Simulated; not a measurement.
# AlN: biaxial against axial strain, part 3 of 3

The task, for AlN: strain the cell in the xy plane and along z independently.

DFT r2SCAN, scalar-relativistic, plane waves, PAW. Earlier steps stand in the parts before.

### Step 19. p = 0.015, q = -0.030

Input file input.yaml:

```yaml
crystal:
  lattice:
    - [3.1576671839, 0.0, 0.0]
    - [-1.5788335919, 2.7346199979, 0.0]
    - [0.0, 0.0, 4.82866]
  atoms:
    - { symbol: Al, position: [0.3333333333, 0.6666666667, 0.0] }
    - { symbol: Al, position: [0.6666666667, 0.3333333333, 0.5] }
    - { symbol: "N", position: [0.3333333333, 0.6666666667, 0.385] }
    - { symbol: "N", position: [0.6666666667, 0.3333333333, 0.885] }
basis:
  ecutwfc: 500
kpoints:
  mp_grid: { grid: [12, 12, 6] }
hamiltonian:
  xc: r2scan
scf:
  occupations: { method: gaussian, width: 0.05 }
output:
  forces: true
  stress: true
  eigenvalues: true
```

Command:

```console
dft run input.yaml --threads 1 --pin off --max-ram 2560MiB --backend cpu --events-out ev --progress --plain --runs-dir out
```

Output (excerpt; [...] marks lines left out):

```text
[...]
SCF converged after 7 iterations
Free energy (F): -1856.906985 eV
[...]
E sigma→0 (E₀):  -1856.906985 eV
Fermi energy:    9.440898 eV
[...]
--- Forces (eV/Å), atoms counted from 1 ---
  atom   1  Al    -0.00000000    -0.00000000    -0.39995626
  atom   2  Al     0.00000000     0.00000000    -0.39995626
  atom   3  N     -0.00000000     0.00000000     0.39999707
  atom   4  N      0.00000000    -0.00000000     0.39999707
[...]
--- Stress (GPa, compression-positive) ---
       -6.324863       0.000000      -0.000000
        0.000000      -6.324863       0.000000
       -0.000000       0.000000      10.628833
  P = ⅓ Tr σ = -0.6736 GPa (-6.736 kbar)
--- Band table (eV; the first three rows and the last of 76) ---
  k-point 0: bands = ["-9.0667", "-6.7555", "0.9939", "5.8188", "5.8188", "6.6252", "6.6252", "7.1046", "11.7772", "13.9916", "18.5029", "18.5029"]
[...]
```

Run time: 7.4 s. Hardware: 1 thread of Intel Xeon Platinum 8259CL at 2.50GHz (Skylake/Cascade Lake), shared host; peak memory 0.49 GiB.

### Step 20. At p = 0.015, q = 0.000

input.yaml, as its differences from that of step 19:

```diff
@@ -4,3 +4,3 @@
     - [-1.5788335919, 2.7346199979, 0.0]
-    - [0.0, 0.0, 4.82866]
+    - [0.0, 0.0, 4.978]
   atoms:
```

Command:

```console
dft run input.yaml --threads 1 --pin off --max-ram 2560MiB --backend cpu --events-out ev --progress --plain --runs-dir out
```

Output (excerpt; [...] marks lines left out):

```text
Warning: RAYON_NUM_THREADS=1 ignored (pool sized by the plan → 1); use --threads N
[...]
[... 4 set-up lines as earlier in the session ...]
[...]
Crystal: 4 atoms, lattice volume = 42.985 Å³
[...]
  atom   3  N      0.00000000    -0.00000000    -0.04925493
  atom   4  N     -0.00000000     0.00000000    -0.04925493
[...]
--- Stress (GPa, compression-positive) ---
       -8.206573      -0.000000      -0.000000
       -0.000000      -8.206573       0.000000
        0.000000       0.000000      -3.512252
  P = ⅓ Tr σ = -6.6418 GPa (-66.418 kbar)
--- Band table (eV; the first three rows and the last of 76) ---
  k-point 0: bands = ["-9.1985", "-7.1154", "0.7296", "5.6356", "5.6356", "6.3384", "6.3384", "6.6981", "11.1870", "13.6797", "18.0357", "18.2409"]
[...]
```

It took 7.5 s on 1 thread of Intel Xeon Platinum 8259CL at 2.50GHz (Skylake/Cascade Lake), shared host; peak memory 0.5 GiB.

### Step 21. p = 0.015, q = 0.030

input.yaml, as its differences from that of step 20:

```diff
@@ -4,3 +4,3 @@
     - [-1.5788335919, 2.7346199979, 0.0]
-    - [0.0, 0.0, 4.978]
+    - [0.0, 0.0, 5.12734]
   atoms:
```

Command:

```console
dft run input.yaml --threads 1 --pin off --max-ram 2560MiB --backend cpu --events-out ev --progress --plain --runs-dir out
```

Output (excerpt; [...] marks lines left out):

```text
[...]
SCF converged after 6 iterations
Free energy (F): -1856.858282 eV
[...]
E sigma→0 (E₀):  -1856.858282 eV
Fermi energy:    8.450287 eV
[...]
--- Forces (eV/Å), atoms counted from 1 ---
  atom   1  Al     0.00000000     0.00000000     0.28869881
  atom   2  Al    -0.00000000    -0.00000000     0.28869881
  atom   3  N     -0.00000000    -0.00000000    -0.28863195
  atom   4  N     -0.00000000     0.00000000    -0.28863195
[...]
--- Stress (GPa, compression-positive) ---
       -9.721568      -0.000000      -0.000000
       -0.000000      -9.721568       0.000000
       -0.000000       0.000000     -14.728659
  P = ⅓ Tr σ = -11.3906 GPa (-113.906 kbar)
--- Band table (eV; the first three rows and the last of 76) ---
  k-point 0: bands = ["-9.3280", "-7.4538", "0.4892", "5.4565", "5.4565", "6.0679", "6.0679", "6.3050", "10.5956", "13.3862", "17.3394", "17.9925"]
[...]
```

It took 6.7 s on 1 thread of Intel Xeon Platinum 8259CL at 2.50GHz (Skylake/Cascade Lake), shared host; peak memory 0.5 GiB.

### Step 22. p = 0.030, q = -0.015

input.yaml, as its differences from that of step 21:

```diff
@@ -2,5 +2,5 @@
   lattice:
-    - [3.1576671839, 0.0, 0.0]
-    - [-1.5788335919, 2.7346199979, 0.0]
-    - [0.0, 0.0, 5.12734]
+    - [3.2043322161, 0.0, 0.0]
+    - [-1.6021661081, 2.7750331013, 0.0]
+    - [0.0, 0.0, 4.90333]
   atoms:
```

Command:

```console
dft run input.yaml --threads 1 --pin off --max-ram 2560MiB --backend cpu --events-out ev --progress --plain --runs-dir out
```

Output (excerpt; [...] marks lines left out):

```text
[...]
SCF converged after 6 iterations
Free energy (F): -1856.848291 eV
[...]
E sigma→0 (E₀):  -1856.848291 eV
Fermi energy:    8.769011 eV
[...]
--- Forces (eV/Å), atoms counted from 1 ---
  atom   1  Al    -0.00000000    -0.00000000    -0.26611729
  atom   2  Al     0.00000000     0.00000000    -0.26611729
  atom   3  N     -0.00000000     0.00000000     0.26602659
  atom   4  N      0.00000000    -0.00000000     0.26602659
[...]
--- Stress (GPa, compression-positive) ---
      -14.369040       0.000000      -0.000000
        0.000000     -14.369040      -0.000000
       -0.000000      -0.000000       1.110767
  P = ⅓ Tr σ = -9.2091 GPa (-92.091 kbar)
--- Band table (eV; the first three rows and the last of 76) ---
  k-point 0: bands = ["-9.2638", "-7.1003", "0.7245", "5.3894", "5.3894", "6.1795", "6.1795", "6.6283", "10.9097", "13.1435", "17.7254", "17.7254"]
[...]
```

It took 7.6 s on 1 thread of Intel Xeon Platinum 8259CL at 2.50GHz (Skylake/Cascade Lake), shared host; peak memory 0.49 GiB.

### Step 23. Point p = 0.030, q = 0.015

input.yaml, as its differences from that of step 22:

```diff
@@ -4,3 +4,3 @@
     - [-1.6021661081, 2.7750331013, 0.0]
-    - [0.0, 0.0, 4.90333]
+    - [0.0, 0.0, 5.05267]
   atoms:
```

Command:

```console
dft run input.yaml --threads 1 --pin off --max-ram 2560MiB --backend cpu --events-out ev --progress --plain --runs-dir out
```

Output (excerpt; [...] marks lines left out):

```text
[...]
SCF converged after 6 iterations
Free energy (F): -1856.805915 eV
[...]
E sigma→0 (E₀):  -1856.805915 eV
Fermi energy:    8.296447 eV
[...]
--- Forces (eV/Å), atoms counted from 1 ---
  atom   1  Al    -0.00000000    -0.00000000     0.08609776
  atom   2  Al     0.00000000     0.00000000     0.08609776
  atom   3  N     -0.00000000     0.00000000    -0.08599415
  atom   4  N      0.00000000    -0.00000000    -0.08599415
[...]
--- Stress (GPa, compression-positive) ---
      -15.761157       0.000000      -0.000000
        0.000000     -15.761157       0.000000
       -0.000000       0.000000     -10.870458
  P = ⅓ Tr σ = -14.1309 GPa (-141.309 kbar)
--- Band table (eV; the first three rows and the last of 76) ---
  k-point 0: bands = ["-9.3889", "-7.4393", "0.4766", "5.2150", "5.2150", "5.9047", "5.9047", "6.2474", "10.3455", "12.8433", "17.2171", "17.4707"]
[...]
```

It took 7.9 s on 1 thread of Intel Xeon Platinum 8259CL at 2.50GHz (Skylake/Cascade Lake), shared host; peak memory 0.5 GiB.

### Step 24. p = -0.015, q = -0.015

input.yaml, as its differences from that of step 23:

```diff
@@ -2,5 +2,5 @@
   lattice:
-    - [3.2043322161, 0.0, 0.0]
-    - [-1.6021661081, 2.7750331013, 0.0]
-    - [0.0, 0.0, 5.05267]
+    - [3.0643371193, 0.0, 0.0]
+    - [-1.5321685597, 2.6537937911, 0.0]
+    - [0.0, 0.0, 4.90333]
   atoms:
```

Command:

```console
dft run input.yaml --threads 1 --pin off --max-ram 2560MiB --backend cpu --events-out ev --progress --plain --runs-dir out
```

Output (excerpt; [...] marks lines left out):

```text
[...]
SCF converged after 7 iterations
Free energy (F): -1856.916561 eV
[...]
E sigma→0 (E₀):  -1856.916561 eV
Fermi energy:    10.060359 eV
[...]
--- Forces (eV/Å), atoms counted from 1 ---
  atom   1  Al     0.00000000    -0.00000000     0.19543316
  atom   2  Al    -0.00000000     0.00000000     0.19543316
  atom   3  N     -0.00000000     0.00000000    -0.19539413
  atom   4  N      0.00000000     0.00000000    -0.19539413
[...]
--- Stress (GPa, compression-positive) ---
       10.663306      -0.000000       0.000000
       -0.000000      10.663306       0.000000
        0.000000      -0.000000       7.829818
  P = ⅓ Tr σ = 9.7188 GPa (97.188 kbar)
--- Band table (eV; the first three rows and the last of 76) ---
  k-point 0: bands = ["-8.8562", "-6.6029", "1.1416", "6.4509", "6.4509", "7.1279", "7.1279", "7.4501", "12.6707", "15.3112", "19.4130", "19.7429"]
[...]
```

It took 6.8 s on 1 thread of Intel Xeon Platinum 8259CL at 2.50GHz (Skylake/Cascade Lake), shared host; peak memory 0.48 GiB.

### Step 25. At p = -0.015, q = 0.015

input.yaml, as its differences from that of step 24:

```diff
@@ -4,3 +4,3 @@
     - [-1.5321685597, 2.6537937911, 0.0]
-    - [0.0, 0.0, 4.90333]
+    - [0.0, 0.0, 5.05267]
   atoms:
```

Command:

```console
dft run input.yaml --threads 1 --pin off --max-ram 2560MiB --backend cpu --events-out ev --progress --plain --runs-dir out
```

Output (excerpt; [...] marks lines left out):

```text
[...]
SCF converged after 7 iterations
Free energy (F): -1856.921137 eV
[...]
E sigma→0 (E₀):  -1856.921137 eV
Fermi energy:    9.513504 eV
[...]
--- Forces (eV/Å), atoms counted from 1 ---
  atom   1  Al     0.00000000    -0.00000000     0.50257066
  atom   2  Al    -0.00000000     0.00000000     0.50257066
  atom   3  N     -0.00000000     0.00000000    -0.50238946
  atom   4  N     -0.00000000    -0.00000000    -0.50238946
[...]
--- Stress (GPa, compression-positive) ---
        8.223321       0.000000       0.000000
        0.000000       8.223321       0.000000
        0.000000       0.000000      -6.094048
  P = ⅓ Tr σ = 3.4509 GPa (34.509 kbar)
--- Band table (eV; the first three rows and the last of 76) ---
  k-point 0: bands = ["-8.9981", "-6.9721", "0.8812", "6.2556", "6.2556", "6.8420", "6.8420", "7.0116", "12.0154", "15.0049", "18.6725", "19.4872"]
[...]
```

Run time: 6.8 s. Hardware: 1 thread of Intel Xeon Platinum 8259CL at 2.50GHz (Skylake/Cascade Lake), shared host; peak memory 0.49 GiB.

### Step 26. Point p = 0.015, q = -0.015

input.yaml, as its differences from that of step 25:

```diff
@@ -2,5 +2,5 @@
   lattice:
-    - [3.0643371193, 0.0, 0.0]
-    - [-1.5321685597, 2.6537937911, 0.0]
-    - [0.0, 0.0, 5.05267]
+    - [3.1576671839, 0.0, 0.0]
+    - [-1.5788335919, 2.7346199979, 0.0]
+    - [0.0, 0.0, 4.90333]
   atoms:
```

Command:

```console
dft run input.yaml --threads 1 --pin off --max-ram 2560MiB --backend cpu --events-out ev --progress --plain --runs-dir out
```

Output (excerpt; [...] marks lines left out):

```text
[...]
SCF converged after 7 iterations
Free energy (F): -1856.934438 eV
[...]
E sigma→0 (E₀):  -1856.934438 eV
Fermi energy:    9.190862 eV
[...]
--- Forces (eV/Å), atoms counted from 1 ---
  atom   1  Al     0.00000000    -0.00000000    -0.14571425
  atom   2  Al     0.00000000     0.00000000    -0.14571425
  atom   3  N     -0.00000000     0.00000000     0.14565719
  atom   4  N      0.00000000     0.00000000     0.14565719
[...]
--- Stress (GPa, compression-positive) ---
       -7.316544       0.000000      -0.000000
        0.000000      -7.316544       0.000000
       -0.000000       0.000000       3.152637
  P = ⅓ Tr σ = -3.8268 GPa (-38.268 kbar)
--- Band table (eV; the first three rows and the last of 76) ---
  k-point 0: bands = ["-9.1330", "-6.9383", "0.8586", "5.7267", "5.7267", "6.4797", "6.4797", "6.8997", "11.4820", "13.8330", "18.3701", "18.3701"]
[...]
```

It took 7.5 s on 1 thread of Intel Xeon Platinum 8259CL at 2.50GHz (Skylake/Cascade Lake), shared host; peak memory 0.48 GiB.

### Step 27. Point p = 0.015, q = 0.015

input.yaml, as its differences from that of step 26:

```diff
@@ -4,3 +4,3 @@
     - [-1.5788335919, 2.7346199979, 0.0]
-    - [0.0, 0.0, 4.90333]
+    - [0.0, 0.0, 5.05267]
   atoms:
```

Command:

```console
dft run input.yaml --threads 1 --pin off --max-ram 2560MiB --backend cpu --events-out ev --progress --plain --runs-dir out
```

Output (excerpt; [...] marks lines left out):

```text
[...]
SCF converged after 6 iterations
Free energy (F): -1856.907146 eV
[...]
E sigma→0 (E₀):  -1856.907146 eV
Fermi energy:    8.695704 eV
[...]
--- Forces (eV/Å), atoms counted from 1 ---
  atom   1  Al     0.00000000    -0.00000000     0.19209586
  atom   2  Al    -0.00000000     0.00000000     0.19209586
  atom   3  N     -0.00000000     0.00000000    -0.19197012
  atom   4  N      0.00000000    -0.00000000    -0.19197012
[...]
--- Stress (GPa, compression-positive) ---
       -9.006023       0.000000      -0.000000
        0.000000      -9.006023       0.000000
       -0.000000       0.000000      -9.449077
  P = ⅓ Tr σ = -9.1537 GPa (-91.537 kbar)
--- Band table (eV; the first three rows and the last of 76) ---
  k-point 0: bands = ["-9.2636", "-7.2873", "0.6066", "5.5454", "5.5454", "6.2011", "6.2011", "6.4997", "10.8917", "13.5310", "17.6844", "18.1151"]
[...]
```

It took 6.9 s on 1 thread of Intel Xeon Platinum 8259CL at 2.50GHz (Skylake/Cascade Lake), shared host; peak memory 0.49 GiB.

### Step 28. All points together

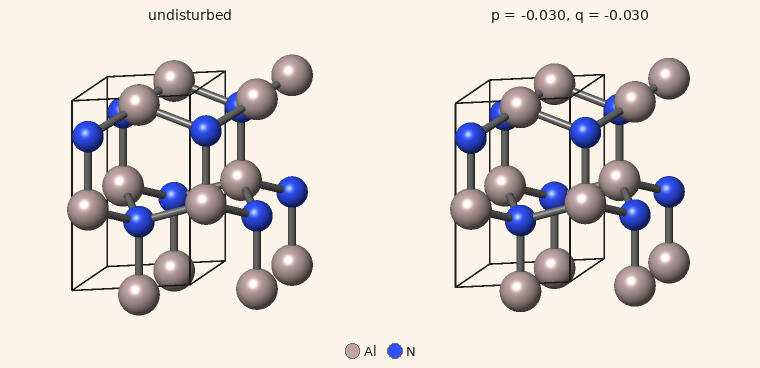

The undisturbed cell and the costliest point of the scan, at one scale, with neighbouring cells.

Energy above the undisturbed cell in meV/atom; points alike by symmetry are filled in, and a dash was not computed:

```
 p \ q  -0.030  -0.015  0.000  0.015  0.030
-0.030    56.6    43.0   36.9   37.6   44.3
-0.015    23.9    12.6    8.8   11.5   20.1
 0.000    10.8     1.8    0.0    4.7   15.1
 0.015    15.0     8.2    8.4   15.0   27.2
 0.030    34.5    29.7   31.9   40.3   54.2
```

Pressure in GPa:

```csv
p \ q,-0.030,-0.015,0.000,0.015,0.030
-0.030,22.1,18.1,14.6,11.3,8.4
-0.015,13.4,9.7,6.4,3.5,0.8
0.000,5.8,2.4,-0.6,-3.3,-5.8
0.015,-0.7,-3.8,-6.6,-9.2,-11.4
0.030,-6.3,-9.2,-11.8,-14.1,-16.2
```

Gap on the mesh in eV:

```
 p \ q  -0.030  -0.015  0.000  0.015  0.030
-0.030    5.66    5.56   5.44   5.32   5.18
-0.015    5.32    5.22   5.12   5.00   4.88
 0.000    4.99    4.90   4.80   4.69   4.59
 0.015    4.67    4.58   4.49   4.39   4.29
 0.030    4.37    4.28   4.19   4.10   4.00
```

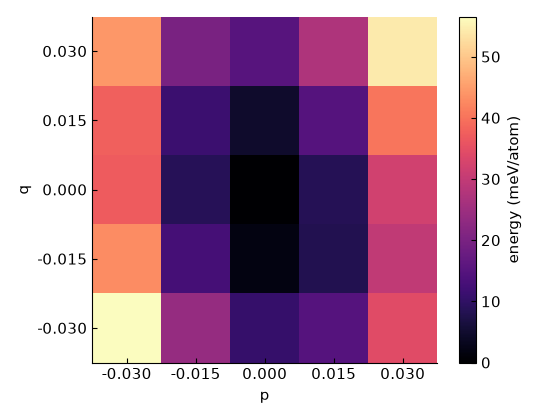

The energy map; blank cells were not computed.

### Step 29. Summary of results

The summary covers parts 1 to 3.

| quantity | value |
| --- | --- |
| highest point | 56.6 meV/atom at (p, q) = (-0.030, -0.030) |
| lowest point away from the origin | 1.8 meV/atom at (0.000, -0.015) |

In words: The undisturbed cell is the lowest computed point. At |p| = |q| = 0.030, points where p and q have the same sign cost 55.4 meV/atom on average, those of opposite sign 39.4: stretching in the plane is cheaper with a contraction along z. The gap on the mesh runs from 4.00 to 5.66 eV over the map.
